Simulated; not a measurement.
## SnO: single-point calculation

System: SnO (4 atoms in the cell).
Method: DFT PBE+D3(BJ), scalar-relativistic, plane waves, PAW, no spin polarisation.

The structure derives from an entry of the Crystallography Open Database. It belongs to a series of runs on one base structure; here: band edges of the strained film's bulk. Figures and captions count atoms from 1; the log counts them from 0 in places.

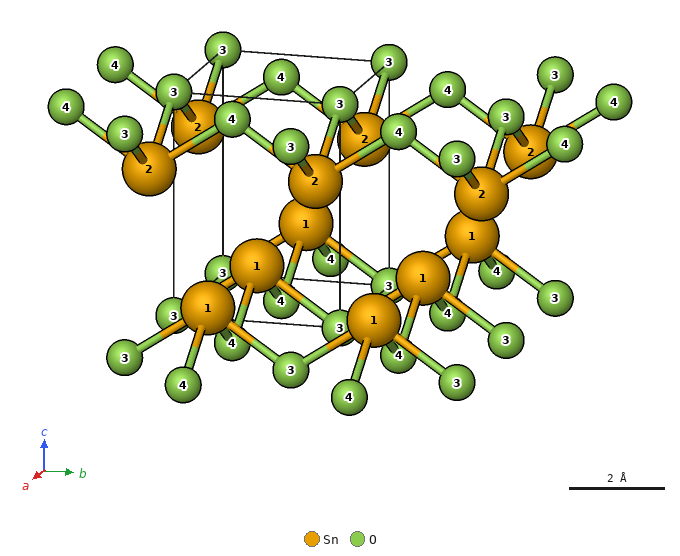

Fig. 1: The input geometry (ball-and-stick view of the cell of the calculation, repeated 2 × 2 × 1, seen slightly off an axis; bonded neighbours outside the cell are drawn too; atoms are numbered from 1 in the order of the input). An atom can appear more than once, as a periodic image.

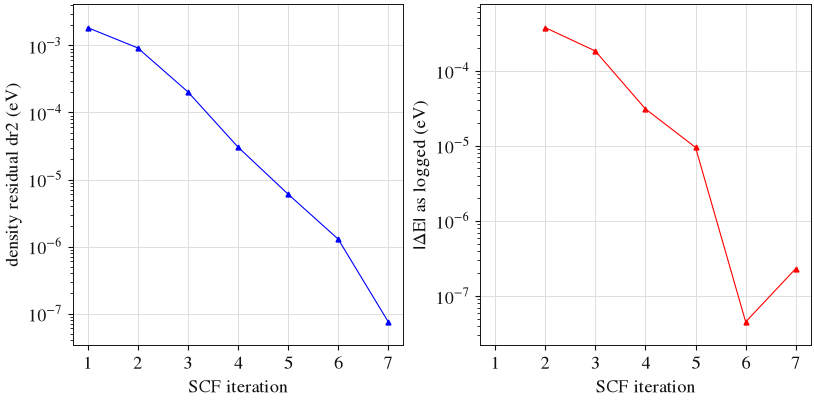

Fig. 2: Convergence of the self-consistent field: density residual dr2 and size of the energy change against the SCF iteration. The residual falls at every step.

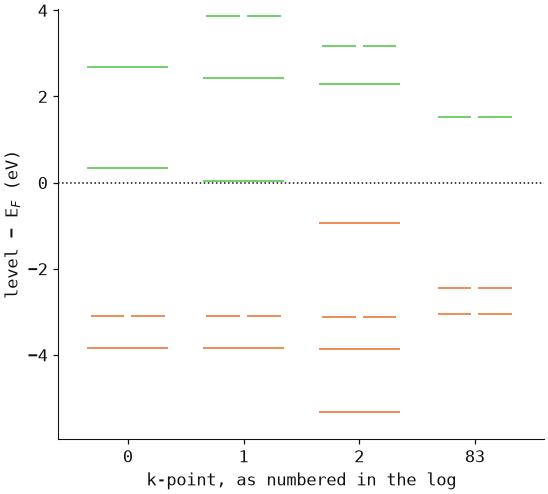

Fig. 3: Kohn–Sham levels near the Fermi level (dotted) at the few k-points that the log prints; levels within 0.02 eV of each other stand side by side. The system is metallic on the full mesh.

The input that produced these results follows, with the program's output.

### Input
```yaml
crystal:
  lattice:
    - [3.6542083367, 0.0, 0.0]
    - [0.0, 3.6542083367, 0.0]
    - [0.0, 0.0, 4.8730366988]
  atoms:
    - { symbol: Sn, position: [0.0, 0.5, 0.2503539245] }
    - { symbol: Sn, position: [0.5, 0.0, 0.7496460755] }
    - { symbol: O, position: [0.0, 0.0, 0.0] }
    - { symbol: O, position: [0.5, 0.5, 0.0] }
basis:
  ecutwfc: 420
kpoints:
  mp_grid: { grid: [10, 10, 7] }
hamiltonian:
  xc: pbe
  dispersion: d3bj
scf:
  occupations: { method: gaussian, width: 0.1 }
output:
  forces: true
  stress: true
  eigenvalues: true
```

Launch command:
```bash
dft run input.yaml --threads 4 --pin off --max-ram 10240MiB --backend cpu --events-out ev --progress --plain --runs-dir out
```

### What the program printed
```
Engine: dft, x86_64-unknown-linux-gnu
Pseudopotentials: kind: paw
Pseudopotential: Sn, paw, valence charge 14, recommended cutoff 420 eV (normal), Sn.paw
Pseudopotential: O, paw, valence charge 6, recommended cutoff 420 eV (normal), O.paw
Functional definition: PBE
  parameter kappa = 0.804
  parameter beta = 0.06672455060314922
  exchange = pbe_x(kappa = kappa, mu = beta*pi^2/3)
  correlation = pbe_c(beta = beta)
Crystal: 4 atoms, lattice volume = 65.071 Å³
Basis set: ecut = 420 eV, 1265 PW (Γ), exchange–correlation on 50×50×72 points (8 copies of the dense FFT grid, shifted against one another)
Bands: 24, of which v1, the nominal top of the filled ones, is band 20 counted from 1 (19 counted from 0)
Symmetry: 16 space group operations
Space group: P4/nmm (ITA 129), of the structure as read, at distance tolerance 4.0e-5 Å
k-points: 84 of 700
Non-local potential: Sn, projectors of the file, l = 0: 2, l = 1: 2, l = 2: 2, l = 3: 2
Non-local potential: O, projectors of the file, l = 0: 2, l = 1: 2, l = 2: 1
PAW form: soft (Blöchl's): semilocal exchange-correlation on the pseudo side does not see the compensation charge
PAW one-centre angular grid: Sn, 590 points (default); XC on 64 Gauss nodes
PAW one-centre angular grid: O, 110 points (default); XC on 64 Gauss nodes
Initial density: superposition of atomic densities (neutral atoms: chi_scale 0, normalization atom), corrected by the library's trained network
Initial wavefunctions: pseudopotential atomic-orbital guess
Functional: x = pbe(κ = 0.804, μ = 0.2195149727645171), c = pbe(β = 0.06672455060314922)
SCF iter   1: F=—  HF=-13184.126768 eV  |F-HF|=—  |Δ(HF+E_count)|=         —  Δρ=2.68e-3  dr2=1.85e-3  ethr=1.77e-3  ⟨swp⟩=5.7  Hψ=9131  notcnv=0
preconditioner: auto → Kerker (q_TF=auto, 2.516 Å⁻¹)  [metal: Δε(μ)=0.037 eV  Ē_g=18.353 eV  σ=0.100 eV  W_gap=0.21  n_scr=18 (ndim 8)  ℏωp=29.1 eV  f_vac=0.013  D(μ)=0.41/eV (n_scr^D=0)]
SCF iter   2: F=—  HF=-13184.126395 eV  |F-HF|=—  |Δ(HF+E_count)|=   3.73e-4  Δρ=1.46e-3  dr2=9.21e-4  ethr=4.62e-6  ⟨swp⟩=2.4  Hψ=4119  notcnv=0
SCF iter   3: F=—  HF=-13184.126577 eV  |F-HF|=—  |Δ(HF+E_count)|=   1.82e-4  Δρ=6.68e-4  dr2=2.04e-4  ethr=2.30e-6  ⟨swp⟩=3.0  Hψ=3782  notcnv=0
SCF iter   4: F=—  HF=-13184.126547 eV  |F-HF|=—  |Δ(HF+E_count)|=   3.09e-5  Δρ=1.94e-4  dr2=3.06e-5  ethr=5.10e-7  ⟨swp⟩=2.0  Hψ=2780  notcnv=0
SCF iter   5: F=—  HF=-13184.126537 eV  |F-HF|=—  |Δ(HF+E_count)|=   9.50e-6  Δρ=7.08e-5  dr2=6.06e-6  ethr=7.64e-8  ⟨swp⟩=2.8  Hψ=3689  notcnv=0
SCF iter   6: F=—  HF=-13184.126537 eV  |F-HF|=—  |Δ(HF+E_count)|=   4.53e-8  Δρ=3.76e-5  dr2=1.29e-6  ethr=1.52e-8  ⟨swp⟩=2.9  Hψ=3732  notcnv=0
SCF iter   7: F=-13184.126537 eV  HF=-13184.126537 eV  |F-HF|=7.02e-8  |Δ(HF+E_count)|=   2.32e-7  Δρ=9.94e-6  dr2=7.50e-8  ethr=2.50e-10  ⟨swp⟩=4.0  Hψ=8814  notcnv=0
SCF 1 converged in 7 iterations: F = -13184.126537 eV  dr2 = 7.50e-8
  greatest PAW one-centre occupation: 0.993 electrons in one spin orbital (limit 2), on the Sn atom at site 1 (counted from 0), in its partial waves of l = 2
SCF converged after 7 iterations
Free energy (F): -13184.126537 eV
Harris-Foulkes:  -13184.126537 eV  (|F-HF|=7.02e-8)
Internal energy: -13184.124505 eV  (E = F + TS)
E sigma→0 (E₀):  -13184.125521 eV
Entropy (-TS):   -0.002032 eV (-0.508 meV/atom)
Fermi energy:    11.297494 eV
--- Per-component energies (eV) ---
  E_band       = -144.314174
  E_kinetic    = 728.252263
  E_local      = -2489.793690  (includes V_loc(G=0)·N_el)
  E_nonlocal   = 32.804374
  E_hartree    = 1375.811340
  E_xc         = -913.733185
  E_vxc        = -381.920904  (∫ρ·V_xc dr)
  E_paw        = -8591.193220  (= ΣΔE_a)
  E_vpaw       = -785.283788  (= ΣTr[D̂ρ^β])
  E_aug_tail   = 0.004837  (compensation charges beyond the density's cutoff)
  E_ewald      = -3325.264132
  E_disp       = -1.013092  (pairwise vdW)
  E_smearing   = -0.002032  (= −TS)
  E_closure    = 0.000000  (closes the sum)
  Σ components = -13184.126537   (vs F -13184.126537, Δ=0.00e0)
--- Forces (eV/Å), atoms counted from 1 ---
  atom   1  Sn     0.00000000     0.00000000     0.00572267
  atom   2  Sn     0.00000000     0.00000000    -0.00572267
  atom   3  O      0.00000000     0.00000000     0.00000000
  atom   4  O      0.00000000     0.00000000    -0.00000000
  max |Σ_I F_I| component: 0.00e0 eV/Å
--- Stress (GPa, compression-positive) ---
        9.574493       0.000000       0.000000
        0.000000       9.574493       0.000000
        0.000000       0.000000       0.001915
  P = ⅓ Tr σ = 6.3836 GPa (63.836 kbar)
--- Band table (eV; the first three rows and the last of 84) ---
  k-point 0: bands = ["-11.0400", "-10.5984", "-10.5609", "-10.5609", "-10.5177", "-10.4964", "-10.4617", "-10.4185", "-10.4092", "-10.4092", "-9.5664", "-6.4473", "2.8595", "3.7195", "4.7484", "4.7484", "7.4658", "8.1994", "8.1994", "11.6394", "13.9844", "15.7455", "15.7455", "15.9004"]
  k-point 1: bands = ["-11.0354", "-10.6033", "-10.5545", "-10.5545", "-10.5150", "-10.4925", "-10.4645", "-10.4221", "-10.4163", "-10.4163", "-9.5588", "-6.4472", "2.2156", "4.5994", "4.7713", "4.7713", "7.4564", "8.1958", "8.1958", "11.3238", "13.7255", "15.1643", "15.1643", "16.1569"]
  k-point 2: bands = ["-11.0246", "-10.6147", "-10.5369", "-10.5369", "-10.5073", "-10.4815", "-10.4722", "-10.4355", "-10.4355", "-10.4325", "-9.5417", "-6.4473", "1.5517", "4.8234", "4.8234", "5.9652", "7.4332", "8.1868", "8.1868", "10.3511", "13.5772", "14.4580", "14.4580", "15.9299"]
  k-point 83: bands = ["-10.9957", "-10.9957", "-10.5444", "-10.5444", "-10.4886", "-10.4886", "-10.4729", "-10.4729", "-10.4044", "-10.4044", "-7.3992", "-7.3992", "1.9572", "1.9572", "5.0999", "5.0999", "8.2482", "8.2482", "8.8612", "8.8612", "12.8277", "12.8277", "15.4438", "15.4438"]
```

### Results in brief

| quantity | value |
| --- | --- |
| outcome | converged |
| space group (tolerance 0.01 Å) | P4/nmm (129) |
| electrons treated | 40 |
| free energy | −13184.1265 eV |
| Fermi energy | 11.297 eV |
| gap on the k-point mesh | none (metallic) |
| pressure | 6.38 GPa |
| largest force (length of the vector) | 0.006 eV/Å |
| hardware | 4 threads of AMD EPYC (Zen 5), 32 GiB of memory available, shared host |
| wall time | 0.75 s (CPU time 2.6 s) |
| peak memory | 0.48 GiB |
